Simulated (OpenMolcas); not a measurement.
**Run report: Ni³⁺, multiconfigurational calculation**

System: Ni³⁺, among 6 point charges of −1 e at 1.99 Å, tetragonal octahedron (D4h), axial distortion 1.07, whose field is part of the energies.
Method: state-averaged SS-CASPT2, IPEA shift 0.25, imaginary shift 0.1 hartree, closed shells 3s 3p correlated, active space 7 electrons in the shell 3d, basis ANO-RCC-VTZP, DKH2 scalar Hamiltonian, spin-orbit coupling by RASSI with atomic mean-field integrals (OpenMolcas).

Log (extracts):
```
--- CASPT2 ---
Orbital specifications:
      -----------------------

      Symmetry species                           1   2
                                                ag  au
      Frozen orbitals                            2   3
      Inactive orbitals                          1   3
      Active orbitals                            5   0
      Secondary orbitals                        22  23
      Deleted orbitals                           0   0
      Number of basis functions                 30  29
Type of calculation                        SS-CASPT2
      Fock operator                              state-specific
      IPEA shift                                 0.25
      Real shift                                 0.00
      Imaginary shift                            0.10
      The input orbitals will be transformed to quasi-canonical
Reference energy:       -1521.6989679229
      E2 (Non-variational):      -0.5309379770
      Shift correction:          -0.0000660588
      E2 (Variational):          -0.5310040359
      Total energy:           -1522.2299719587
      Residual norm:              0.0000001855
      Reference weight:           0.95163
      Contributions to the CASPT2 correlation energy
      Active & Virtual Only:         -0.1862965629
      One Inactive Excited:          -0.2542121105
      Two Inactive Excited:          -0.0904293037
Reference energy:       -1521.6981218488
      E2 (Non-variational):      -0.5293132392
      Shift correction:          -0.0000650862
      E2 (Variational):          -0.5293783254
      Total energy:           -1522.2275001741
      Residual norm:              0.0000002301
      Reference weight:           0.95203
      Contributions to the CASPT2 correlation energy
      Active & Virtual Only:         -0.1853448298
      One Inactive Excited:          -0.2536850498
      Two Inactive Excited:          -0.0902833596
::    CASPT2 Root  1     Total energy:  -1522.22997196
::    CASPT2 Root  2     Total energy:  -1522.22750017
::    CASPT2 Root  3     Total energy:  -1522.22750017
::    CASPT2 Root  4     Total energy:  -1522.22316791
::    CASPT2 Root  5     Total energy:  -1522.22474862
::    CASPT2 Root  6     Total energy:  -1522.22474862
::    CASPT2 Root  7     Total energy:  -1522.21706968
::    CASPT2 Root  8     Total energy:  -1522.14685038
::    CASPT2 Root  9     Total energy:  -1522.14685039
::    CASPT2 Root 10     Total energy:  -1522.14135055
--- CASPT2 ---
Orbital specifications:
      -----------------------

      Symmetry species                           1   2
                                                ag  au
      Frozen orbitals                            2   3
      Inactive orbitals                          1   3
      Active orbitals                            5   0
      Secondary orbitals                        22  23
      Deleted orbitals                           0   0
      Number of basis functions                 30  29
Type of calculation                        SS-CASPT2
      Fock operator                              state-specific
      IPEA shift                                 0.25
      Real shift                                 0.00
      Imaginary shift                            0.10
      The input orbitals will be transformed to quasi-canonical
Reference energy:       -1521.5978413900
      E2 (Non-variational):      -0.5422436445
      Shift correction:          -0.0000678204
      E2 (Variational):          -0.5423114649
      Total energy:           -1522.1401528549
      Residual norm:              0.0000000875
      Reference weight:           0.95009
      Contributions to the CASPT2 correlation energy
      Active & Virtual Only:         -0.1917884231
      One Inactive Excited:          -0.2583645441
      Two Inactive Excited:          -0.0920906772
Reference energy:       -1521.5970797334
      E2 (Non-variational):      -0.5429875624
      Shift correction:          -0.0000678101
      E2 (Variational):          -0.5430553725
      Total energy:           -1522.1401351060
      Residual norm:              0.0000000770
      Reference weight:           0.94995
      Contributions to the CASPT2 correlation energy
      Active & Virtual Only:         -0.1919822641
      One Inactive Excited:          -0.2588909455
      Two Inactive Excited:          -0.0921143528
::    CASPT2 Root  1     Total energy:  -1522.14015285
::    CASPT2 Root  2     Total energy:  -1522.14013511
::    CASPT2 Root  3     Total energy:  -1522.13983488
::    CASPT2 Root  4     Total energy:  -1522.13983488
::    CASPT2 Root  5     Total energy:  -1522.13945912
::    CASPT2 Root  6     Total energy:  -1522.13893997
::    CASPT2 Root  7     Total energy:  -1522.13841283
::    CASPT2 Root  8     Total energy:  -1522.13841283
::    CASPT2 Root  9     Total energy:  -1522.13815062
::    CASPT2 Root 10     Total energy:  -1522.11180726
::    CASPT2 Root 11     Total energy:  -1522.11180727
::    CASPT2 Root 12     Total energy:  -1522.11575113
::    CASPT2 Root 13     Total energy:  -1522.10859811
::    CASPT2 Root 14     Total energy:  -1522.11467365
::    CASPT2 Root 15     Total energy:  -1522.10808661
::    CASPT2 Root 16     Total energy:  -1522.10808661
::    CASPT2 Root 17     Total energy:  -1522.10647123
::    CASPT2 Root 18     Total energy:  -1522.11330668
::    CASPT2 Root 19     Total energy:  -1522.11330668
::    CASPT2 Root 20     Total energy:  -1522.10506534
::    CASPT2 Root 21     Total energy:  -1522.10557592
::    CASPT2 Root 22     Total energy:  -1522.10557592
::    CASPT2 Root 23     Total energy:  -1522.10296064
::    CASPT2 Root 24     Total energy:  -1522.10593794
::    CASPT2 Root 25     Total energy:  -1522.10412163
::    CASPT2 Root 26     Total energy:  -1522.10356401
::    CASPT2 Root 27     Total energy:  -1522.10356401
::    CASPT2 Root 28     Total energy:  -1522.10265676
::    CASPT2 Root 29     Total energy:  -1522.03087974
::    CASPT2 Root 30     Total energy:  -1522.03087974
```

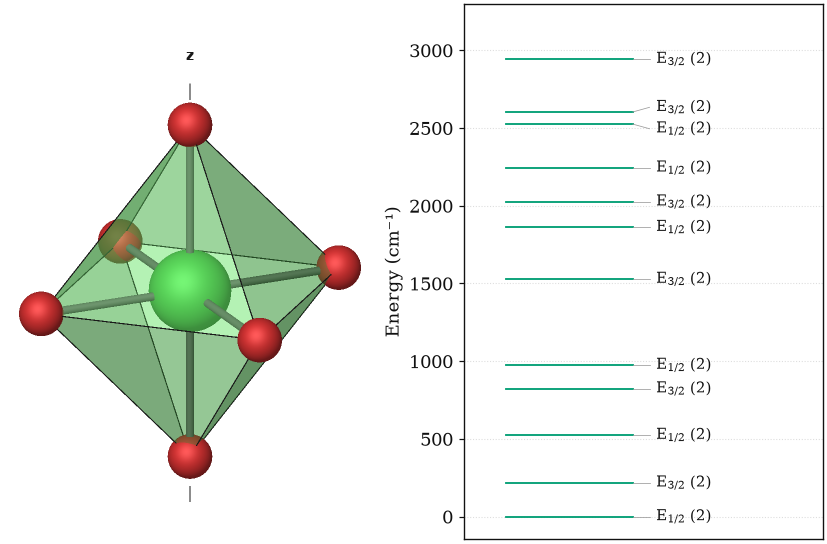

Figure 1. Ni³⁺ (3d⁷) among 6 point charges of −1 e at 1.99 Å, arranged as: tetragonal octahedron (D4h), axial distortion 1.07, with its levels. Labels give the representation in O, Td, D4 or D3 as the site allows (double group for half-integer spin) where it could be assigned and, in brackets, the degeneracy; spin-free states, where drawn, share the zero of the spin-orbit levels. The ground level is E₁/₂, a Kramers doublet, 100 % from states of spin multiplicity 4. Its principal g values are 1.85, 6.44 and 6.44, easy-plane. The next level lies at 217 cm⁻¹ (E₃/₂).

Input file:
```
&GATEWAY
Coord
1

Ni 0.0 0.0 0.0
Basis=ANO-RCC-VTZP
Group=XYZ
NoMove
AngMom=0.0 0.0 0.0
AMFI
XField
3 Angstrom 0
1.990000 0.000000 0.000000 -1.000000
0.000000 1.990000 0.000000 -1.000000
0.000000 0.000000 2.129300 -1.000000
&SEWARD
&RASSCF
FileOrb=start.orb
Symmetry=1
Spin=4
nActEl=7 0 0
Inactive=3 6
Ras2=5 0
CIRoot=10 10 1
SDav=10
CIMx=300
Iter=120 100
PrWF=0.3
OrbListing=Nothing
MaxOrb=0
>>> COPY $Project.JobIph JOB001
&RASSCF
FileOrb=start.orb
Symmetry=1
Spin=2
nActEl=7 0 0
Inactive=3 6
Ras2=5 0
CIRoot=40 40 1
SDav=40
CIMx=300
Iter=120 100
PrWF=0.3
OrbListing=Nothing
MaxOrb=0
>>> COPY $Project.JobIph JOB002
&RASSI
NrOfJobIphs=2 10 40
1 2 3 4 5 6 7 8 9 10
1 2 3 4 5 6 7 8 9 10 11 12 13 14 15 16 17 18 19 20 21 22 23 24 25 26 27
28 29 30 31 32 33 34 35 36 37 38 39 40
IphNames
JOB001
JOB002
EJob
SpinOrbit
DIPRint=1.0
SOCoupling=1000.0
Subsets=2
Property=9
'ANGMOM' 1 'ANGMOM' 2 'ANGMOM' 3 'MLTPL  1' 1 'MLTPL  1' 2 'MLTPL  1' 3
'AMFI' 1 'AMFI' 2 'AMFI' 3
SOProperty=3
'ANGMOM' 1 'ANGMOM' 2 'ANGMOM' 3
>>> COPY JOB001 $Project.JobIph
&CASPT2
Multistate=10 1 2 3 4 5 6 7 8 9 10
NoMult
Frozen=2 3
IPEA=0.25
Imaginary=0.1
MaxIter=60
WThr=0.0 0.3 0.05
PrWF=0.5
NoMix
>>> COPY JOB002 $Project.JobIph
&CASPT2
Multistate=40 1 2 3 4 5 6 7 8 9 10 11 12 13 14 15 16 17 18 19 20 21 22
23 24 25 26 27 28 29 30 31 32 33 34 35 36 37 38 39 40
NoMult
Frozen=2 3
IPEA=0.25
Imaginary=0.1
MaxIter=60
WThr=0.0 0.3 0.05
PrWF=0.5
NoMix
```

The file start.orb holds starting orbitals from an earlier step. A driver script formed the levels outside the program, from RASSI's spin-orbit matrix and the CASPT2 energies (for multi-state variants, the effective Hamiltonian), averaged over the components of each term or state. The log and the time are those of the CASPT2 step.

Launched with:
```bash
OMP_NUM_THREADS=1 MOLCAS_MEM=1689 MOLCAS_PROJECT=a pymolcas a.inp > a.log  # once for each step of the input, in one work folder
```

Results in brief:

- outcome: converged
- energy of the lowest spin-free term: −1522.22997 hartree
- energy of the lowest spin-orbit level: −1522.23384 hartree
- CASPT2 correlation energy: −0.5310 hartree
- largest spread among components of a term: 0.0 cm⁻¹
- lowest reference weight: 0.945
- hardware: 1 thread of Arm Neoverse V1, 24 GiB of memory available, shared host
- wall time: 6.2 s

Notes:

To bear in mind: point charges lack covalency, field too small at true ligand charges; small active space favours high spin, ground spin may be wrong.
